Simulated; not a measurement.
# Charge states of Br_i in Li₆MgBr₈

A Br interstitial, placed in a void with 6 neighbours (Br_i) in Li₆MgBr₈ (Fm3̄m), in a supercell of 60 atoms. The energies are PBEsol results of an electronic-structure code. Formation energies are given with chemical potentials of the pure elements. For Br this is the Br-rich limit, where the defect costs the least; other conditions shift all charge states alike. The solid line is the lowest formation energy, dotted lines continue each charge state, and the slope is the charge.

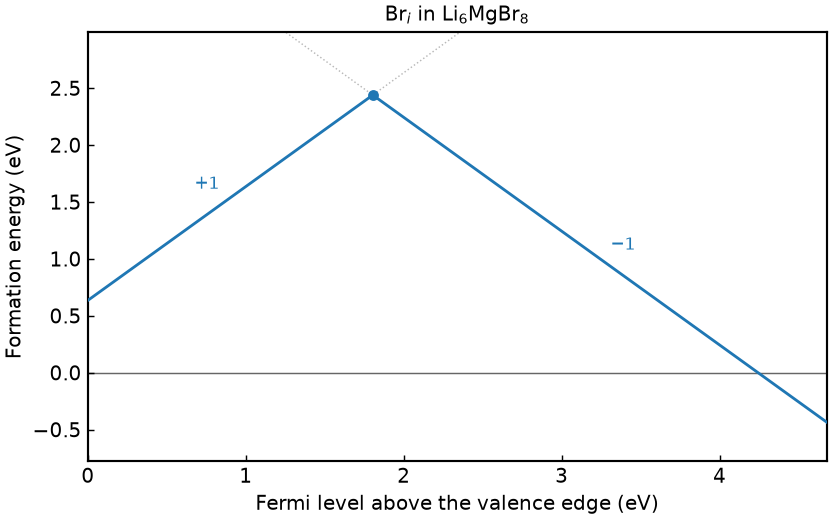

## Questions

1. Which charge state is the lowest with the Fermi level 0.9 eV above the valence edge, and what does the defect cost there?
2. Where is the level ε(+1/−1)?
3. Does it act as a donor or an acceptor when the Fermi level is in the middle of the gap?

## Answers

1. +1, at 1.54 eV.
2. 1.80 eV above the valence edge, which is 2.87 eV below the conduction edge.
3. As an acceptor: it is negatively charged.

Where a line runs below zero the crystal would take up the defect until the Fermi level has moved. Charge states from +1 to −1 were run. Only this site was run; in some charge states another one may be lower. Charged states carry corrections for the periodic images and the potential's zero, of up to 0.38 eV. PBEsol gives a gap of 4.68 eV, probably less than the measured one, and it can misplace deep levels by an eV or more. The host's structure is taken as given; whether Li₆MgBr₈ has it at room conditions isn't tested.

Unless a measurement is named, the values are calculated.

Measured cost of this study's runs, whether or not they are used above, all on 4 threads of Arm Neoverse V2, shared host:

| run | level | formula | atoms | charge | k-mesh | cutoff | runs | wall time |
| --- | --- | --- | --- | --- | --- | --- | --- | --- |
| relaxation of atoms | PBEsol | Li24Mg4Br33 | 61 | -1 | 1×1×1 | 420 eV | 1 | 1.9 min |
| relaxation of atoms | PBEsol, spin-polarised | Li24Mg4Br33 | 61 | 0 | 1×1×1 | 420 eV | 1 | 2.7 min |
| relaxation of atoms | PBEsol | Li24Mg4Br33 | 61 | +1 | 1×1×1 | 420 eV | 1 | 4 min |
| relaxation of atoms | PBEsol, spin-polarised | Li24Mg4Br33 | 61 | +1 | 1×1×1 | 420 eV | 1 | 3.4 min |
| relaxation of atoms | PBEsol | Li6MgBr8 | 60 | 0 | 1×1×1 | 420 eV | 1 | 12 s |
| SCF and bands | PBEsol | Li6MgBr8 | 15 | 0 | 5×5×5 | 420 eV | 2 | 14 s each |
| SCF, from a saved state | PBEsol | Li24Mg4Br33 | 61 | -1 | 2×2×2 | 420 eV | 1 | 76 s |
| SCF, from a saved state | PBEsol, spin-polarised | Li24Mg4Br33 | 61 | 0 | 2×2×2 | 420 eV | 3 | 2.4 to 3 min each |
| SCF and fields at the nuclei, from a saved state | PBEsol, spin-polarised | Li24Mg4Br33 | 61 | 0 | 2×2×2 | 420 eV | 1 | 3.2 min |
| SCF, from a saved state | PBEsol | Li24Mg4Br33 | 61 | +1 | 2×2×2 | 420 eV | 1 | 81 s |
| SCF and fields at the nuclei, from a saved state | PBEsol, spin-polarised | Li24Mg4Br33 | 61 | +1 | 2×2×2 | 420 eV | 1 | 3.1 min |
| SCF | PBEsol | Li6MgBr8 | 60 | 0 | 2×2×2 | 420 eV | 1 | 11 s |
| place-levels (post-processing) | PBEsol | Li24Mg4Br33 | 61 | 0 | – | – | 1 | 0.43 s |

Each time is that of one step. Some steps read the files of earlier runs, which need not all be listed here.
